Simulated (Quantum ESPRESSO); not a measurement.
# Holding the magnetic moment of CuCrSe₂

CuCrSe₂ (space group R3m, No. 160), with a = 3.676 Å and c = 19.370 Å. The total spin moment was held at a series of values (the cell holds 4 atoms), computed with LDA in Quantum ESPRESSO (a plane-wave cutoff of 544 eV and 8 × 8 × 8 k-points). The second plot shows the slope dE/dM, which is the magnetic field needed to hold each moment (1 meV/μB is 17.3 T). Energies count from the state without a moment.

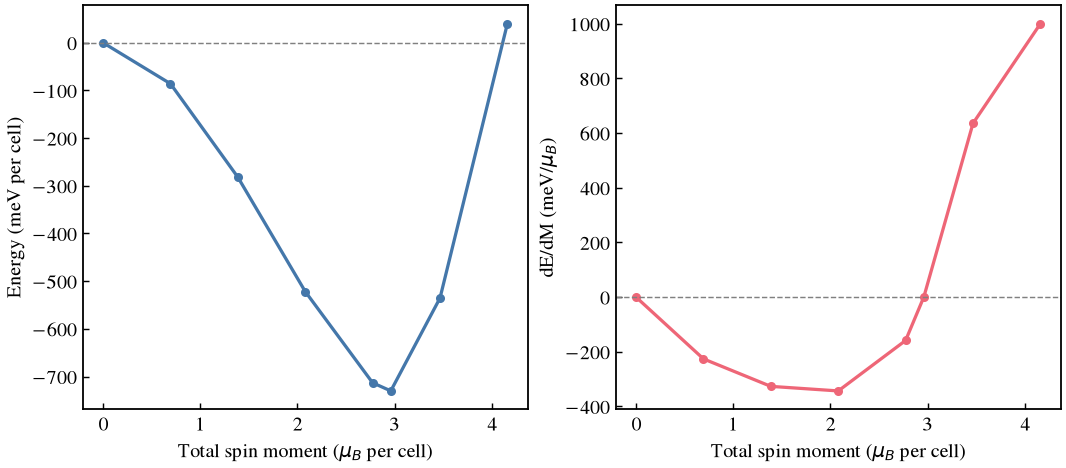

The energy falls as soon as a moment forms, so the state without spin is unstable. A run with a free moment settles at 2.96 μB per cell, where the slope vanishes. The lowest point of the curve is 730 meV below the state without spin. Holding 4.16 μB would take about 17000 T, far more than any laboratory magnet gives. Only uniform moments are compared here; antiferromagnetic orders would need separate runs.

Wall times in the study that this comes from, which may hold more runs than are used here (Quantum ESPRESSO, whole script, LDA, spin-polarised, CrCuSe2, 4 atoms, k-mesh 8×8×8, cutoff 544.2 eV): 8 runs, 8 to 9.5 min each, on 2 MPI ranks of Arm Neoverse V1, shared host.

[This study's Quantum ESPRESSO runs used version 7.5.]
